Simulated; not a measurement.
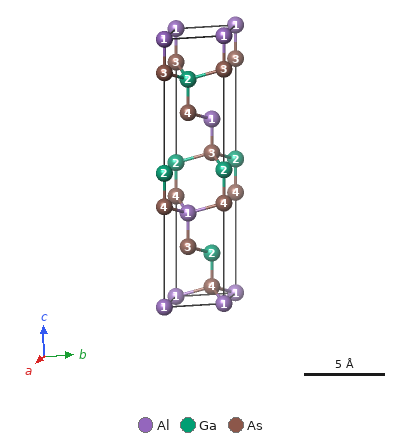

Figure 1. The structure (ball-and-stick view of the cell 3 times as large as that of the calculation, set on its symmetry axes, seen slightly off an axis; atoms are numbered from 1 in the order of the input). Near neighbours in the crystal (not all of them lie inside the picture): Al has 4 As at 2.15 to 2.40 Å; Ga has 4 As at 2.14 to 2.40 Å; As has 1 Al at 2.15 Å and 3 Ga at 2.40 Å; As has 3 Al at 2.40 Å and 1 Ga at 2.14 Å.

## AlGaAs2: single-point calculation

The run: single-point calculation of AlGaAs2 (4 atoms in the cell). Method and program: DFT LDA, scalar-relativistic, plane waves, PAW, no spin polarisation.

The structure derives from a Materials Project entry. Figures and captions count atoms from 1; the log counts them from 0 in places.

**The input**
```yaml
crystal:
  lattice:
    - [1.985964573, 1.1465971808, 5.7072]
    - [-1.985964573, 1.1465971808, 5.7072]
    - [0.0, -2.2931943617, 5.7072]
  atoms:
    - { symbol: Al, position: [0.9997302793, 0.9997302793, 0.9997302793] }
    - { symbol: Ga, position: [0.5001818167, 0.5001818167, 0.5001818167] }
    - { symbol: As, position: [0.125065626, 0.125065626, 0.125065626] }
    - { symbol: As, position: [0.625023278, 0.625023278, 0.625023278] }
basis:
  ecutwfc: 420
kpoints:
  mp_grid: { grid: [9, 9, 9] }
hamiltonian:
  xc: lda
scf:
  occupations: { method: gaussian, width: 0.05 }
output:
  forces: true
  stress: true
  eigenvalues: true
  write_density: true
  write_potential: true
  elf: true
  volumetric_format: npy
```

Hardware: 1 thread of Intel Xeon (Granite Rapids), 32 GiB of memory available, shared host.

Launched with:
```bash
dft run input.yaml --threads 1 --pin off --max-ram 2048MiB --backend cpu --events-out ev --progress --plain --runs-dir out
```

**The program's output**
```
basis.fft_grid_basis auto: the FFT boxes are laid along the combinations [[1, -1, 0], [0, 1, 0], [0, -1, 1]] of the cell's own vectors, 3.972, 6.151 and 3.972 Å long. The dense box has 27×45×27 points. Along the cell's own vectors, as sized, it would have 45×45×45, 2.78 times as many. Of the 6 symmetry operations that the crystal satisfies within crystal.symmetry.tolerance (time reversal apart; of a slab, those that keep its plane) the dense box along the cell's own vectors carries 6, and the one as laid loses 4 of those. basis.fft_grid_basis: typed keeps the cell's own vectors: state it where this run's energies or levels are differenced outside the engine with another run's, or held beside a run that keeps those vectors. Those combinations have planes normal to reciprocal vector 3, as the cell's own vectors have. Each planar average written beside output.write_density, output.write_potential has a row for each plane of the box: 27. The volumetric files lie along those combinations, not along the cell's own vectors: a cube or XSF file states them, and fields.json those of NumPy files.
Engine: dft, x86_64-unknown-linux-gnu
Pseudopotentials: kind: paw
Pseudopotential: Al, paw, valence charge 3, recommended cutoff 420 eV (normal), Al.paw
Pseudopotential: Ga, paw, valence charge 13, recommended cutoff 420 eV (normal), Ga.paw
Pseudopotential: As, paw, valence charge 15, recommended cutoff 420 eV (normal), As.paw
Functional definition: SPW92
  exchange = slater_x
  correlation = pw_c
Crystal: 4 atoms, lattice volume = 77.975 Å³
Basis set: ecut = 420 eV, 1561 PW (Γ), FFT grids on a1−a2, a2, −a2+a3
Bands: 28, of which v1, the nominal top of the filled ones, is band 23 counted from 1 (22 counted from 0)
Symmetry: 6 space group operations
Space group: R3m (ITA 160), of the structure as read, at distance tolerance 4.3e-5 Å
k-points: 85 of 729 (time reversal used)
Non-local potential: Al, projectors of the file, l = 0: 2, l = 1: 2, l = 2: 1
Non-local potential: Ga, projectors of the file, l = 0: 2, l = 1: 2, l = 2: 3, l = 3: 1
Non-local potential: As, projectors of the file, l = 0: 2, l = 1: 2, l = 2: 3, l = 3: 1
PAW form: soft (Blöchl's): semilocal exchange-correlation on the pseudo side does not see the compensation charge
PAW frozen core: Al, regenerated for the run's functional, and the local potential with it (the file was generated under x = pbe(κ = 0.804, μ = 0.2195149727645171), c = pbe(β = 0.06672455060314922))
PAW frozen core: Ga, regenerated for the run's functional, and the local potential with it (the file was generated under x = pbe(κ = 0.804, μ = 0.2195149727645171), c = pbe(β = 0.06672455060314922))
PAW frozen core: As, regenerated for the run's functional, and the local potential with it (the file was generated under x = pbe(κ = 0.804, μ = 0.2195149727645171), c = pbe(β = 0.06672455060314922))
PAW one-centre angular grid: Al, 110 points (default); XC on 64 Gauss nodes
PAW one-centre angular grid: Ga, 590 points (default); XC on 64 Gauss nodes
PAW one-centre angular grid: As, 590 points (default); XC on 64 Gauss nodes
Initial density: superposition of atomic densities (neutral atoms: chi_scale 0, normalization atom), corrected by the library's trained network
Initial wavefunctions: pseudopotential atomic-orbital guess
Functional: x = slater, c = lda
SCF iter   1: F=—  HF=-13767.701511 eV  |F-HF|=—  |Δ(HF+E_count)|=         —  Δρ=4.58e-3  dr2=9.94e-3  ethr=1.77e-3  ⟨swp⟩=6.4  Hψ=11488  notcnv=0
preconditioner: auto → Resta (q_TF=auto, 2.499 Å⁻¹)  ε∞=3.6  [insulator: Δε(μ)=0.439 eV  Ē_g=13.208 eV  σ=0.050 eV  W_gap=1.00  n_scr=22 (ndim 8)  ℏωp=21.4 eV  f_vac=0.014  D(μ)=0.00/eV (n_scr^D=0)  ε∞_Penn≈3.6]
SCF iter   2: F=—  HF=-13767.698128 eV  |F-HF|=—  |Δ(HF+E_count)|=   3.38e-3  Δρ=2.40e-3  dr2=3.20e-3  ethr=2.16e-5  ⟨swp⟩=2.1  Hψ=4933  notcnv=0  defer=3
SCF iter   3: F=—  HF=-13767.697339 eV  |F-HF|=—  |Δ(HF+E_count)|=   7.89e-4  Δρ=5.91e-4  dr2=2.10e-4  ethr=6.96e-6  ⟨swp⟩=2.5  Hψ=3221  notcnv=0  defer=3
SCF iter   4: F=—  HF=-13767.697210 eV  |F-HF|=—  |Δ(HF+E_count)|=   1.29e-4  Δρ=1.83e-4  dr2=2.59e-5  ethr=4.57e-7  ⟨swp⟩=2.0  Hψ=3826  notcnv=0  defer=3
SCF iter   5: F=—  HF=-13767.697203 eV  |F-HF|=—  |Δ(HF+E_count)|=   7.48e-6  Δρ=6.84e-5  dr2=4.54e-6  ethr=5.64e-8  ⟨swp⟩=2.0  Hψ=3411  notcnv=0  defer=13
SCF iter   6: F=—  HF=-13767.697202 eV  |F-HF|=—  |Δ(HF+E_count)|=   8.97e-7  Δρ=1.98e-5  dr2=3.95e-7  ethr=9.87e-9  ⟨swp⟩=2.0  Hψ=3784  notcnv=0  defer=14
SCF iter   7: F=-13767.697202 eV  HF=-13767.697202 eV  |F-HF|=1.49e-8  |Δ(HF+E_count)|=   1.11e-7  Δρ=8.34e-6  dr2=5.62e-8  ethr=2.17e-10  ⟨swp⟩=12.1  Hψ=18896  notcnv=0
SCF 1 converged in 7 iterations: F = -13767.697202 eV  dr2 = 5.62e-8
  greatest PAW one-centre occupation: 0.999 electrons in one spin orbital (limit 2), on the As atom at site 2 (counted from 0), in its partial waves of l = 2
SCF converged after 7 iterations
Free energy (F): -13767.697202 eV
Harris-Foulkes:  -13767.697202 eV  (|F-HF|=1.49e-8)
Internal energy: -13767.697202 eV  (E = F + TS)
E sigma→0 (E₀):  -13767.697202 eV
Fermi energy:    9.399817 eV
--- Per-component energies (eV) ---
  E_band       = -525.679294
  E_kinetic    = 357.789195
  E_local      = -6060.683488  (includes V_loc(G=0)·N_el)
  E_nonlocal   = -892.011815
  E_hartree    = 3142.971748
  E_xc         = -271.433286
  E_vxc        = -253.897695  (∫ρ·V_xc dr)
  E_paw        = -5863.293867  (= ΣΔE_a)
  E_vpaw       = 37.172020  (= ΣTr[D̂ρ^β])
  E_aug_tail   = -0.000118  (compensation charges beyond the density's cutoff)
  E_ewald      = -4186.970227
  E_core_change = 5.934657  (= ΣΔE_core)
  E_smearing   = -0.000000  (= −TS)
  E_closure    = -0.000000  (closes the sum)
  Σ components = -13767.697202   (vs F -13767.697202, Δ=0.00e0)
--- Forces (eV/Å), atoms counted from 1 ---
  atom   1  Al     0.00000000     0.00000000    -2.74073429
  atom   2  Ga     0.00000000     0.00000000    -2.82303715
  atom   3  As     0.00000000    -0.00000000     2.59735282
  atom   4  As     0.00000000    -0.00000000     2.96645229
  max |Σ_I F_I| component: 3.37e-5 eV/Å
--- Stress (GPa, compression-positive) ---
        3.651524      -0.000000      -0.000000
        0.000000       3.651524      -0.000000
        0.000000      -0.000000      39.297658
  P = ⅓ Tr σ = 15.5336 GPa (155.336 kbar)
--- Band table (eV; the first three rows and the last of 85) ---
  k-point 0: bands = ["-26.1222", "-26.1222", "-26.1010", "-26.0861", "-26.0861", "-26.0419", "-26.0072", "-26.0072", "-25.9871", "-25.9871", "-6.2601", "-6.0394", "-6.0394", "-5.9788", "-5.9788", "-4.4745", "-1.7520", "2.0368", "7.1575", "7.1575", "8.8181", "8.8181", "9.1639", "9.6358", "10.9472", "12.4398", "12.4398", "13.0560"]
  k-point 1: bands = ["-26.1222", "-26.1220", "-26.1009", "-26.0861", "-26.0861", "-26.0418", "-26.0073", "-26.0072", "-25.9871", "-25.9869", "-6.2557", "-6.0509", "-6.0365", "-5.9806", "-5.9776", "-4.3397", "-1.7083", "2.1475", "6.2862", "7.0223", "7.6223", "8.4423", "8.7697", "10.5642", "11.8314", "12.7076", "12.9389", "12.9837"]
  k-point 2: bands = ["-26.1223", "-26.1216", "-26.1006", "-26.0863", "-26.0860", "-26.0415", "-26.0075", "-26.0072", "-25.9871", "-25.9865", "-6.2448", "-6.0771", "-6.0301", "-5.9853", "-5.9735", "-3.9516", "-1.6189", "2.4126", "5.0394", "6.0235", "6.7385", "7.7362", "7.8758", "10.9997", "12.1901", "13.5122", "14.1242", "14.2990"]
  k-point 84: bands = ["-26.1222", "-26.1220", "-26.1009", "-26.0861", "-26.0860", "-26.0418", "-26.0073", "-26.0073", "-25.9871", "-25.9869", "-6.2586", "-6.0498", "-6.0366", "-5.9804", "-5.9773", "-3.6376", "-3.1079", "4.6471", "5.5194", "6.8188", "7.1512", "7.7740", "8.1026", "11.0619", "11.6174", "12.8812", "13.4636", "13.7761"]
```

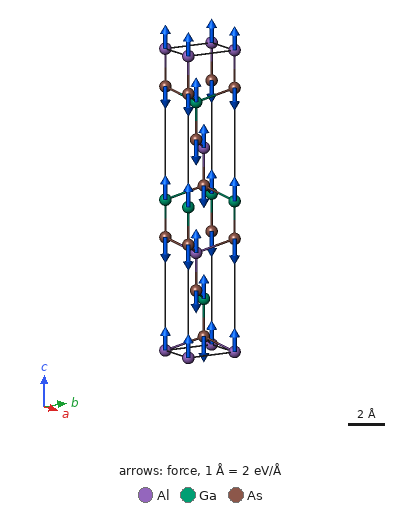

Figure 2. Forces on the atoms as blue arrows (ball-and-stick view of the cell 3 times as large as that of the calculation, set on its symmetry axes, seen slightly off an axis). The largest act on As4 (2.97 eV/Å); Ga2 (2.82 eV/Å); Al1 (2.74 eV/Å); As3 (2.60 eV/Å). Atoms are counted from 1 in the order of the input and aren't labelled in the picture. The geometry is not a stationary point of this energy.

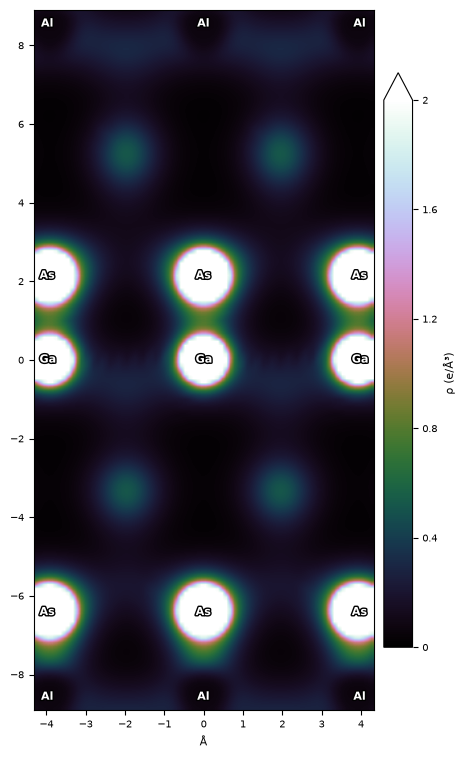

Figure 3. Valence pseudo-density on the (100) plane of the conventional cell. The plane passes through Al, Ga and As nuclei. Ga–As (2.14 Å): ρ is about 0.79 e/Å³ halfway. Al–As (2.15 Å): the density is about 0.75 e/Å³ at the midpoint. Away from the nuclei the density in this plane falls to 0.02 e/Å³ at its lowest. The fields are those of the smooth PAW valence density.

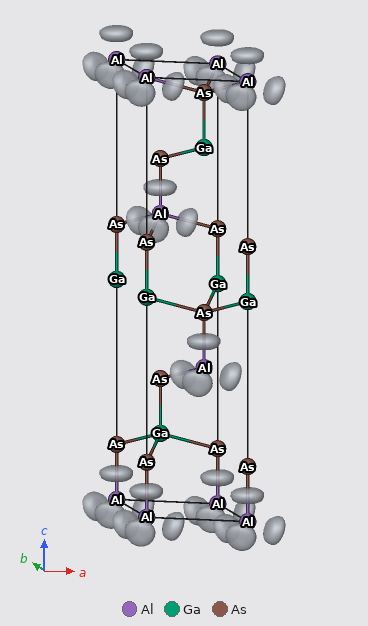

Figure 4. Isosurface of the electron localisation function at 0.8 (grey), seen slightly off an axis. Only the valence region is drawn (cores and ρ < 0.01 e/Å³ removed). Sticks mark near contacts. The outline is the cell set on symmetry axes. Values along the shortest contacts: Ga–As (2.14 Å): the ELF is about 0.70 at the midpoint. Al–As (2.15 Å): the ELF peaks at about 0.95 between the atoms, which marks a shared electron pair.

**Results in brief**

| quantity | value |
| --- | --- |
| outcome | converged |
| space group (tolerance 0.01 Å) | R3m (160) |
| electrons treated | 46 |
| free energy | −13767.6972 eV |
| Fermi energy | 9.400 eV |
| gap on the k-point mesh | 0.47 eV |
| pressure | 15.53 GPa |
| largest force (length of the vector) | 2.966 eV/Å |
| wall time | 11 s |
| peak memory | 0.44 GiB |
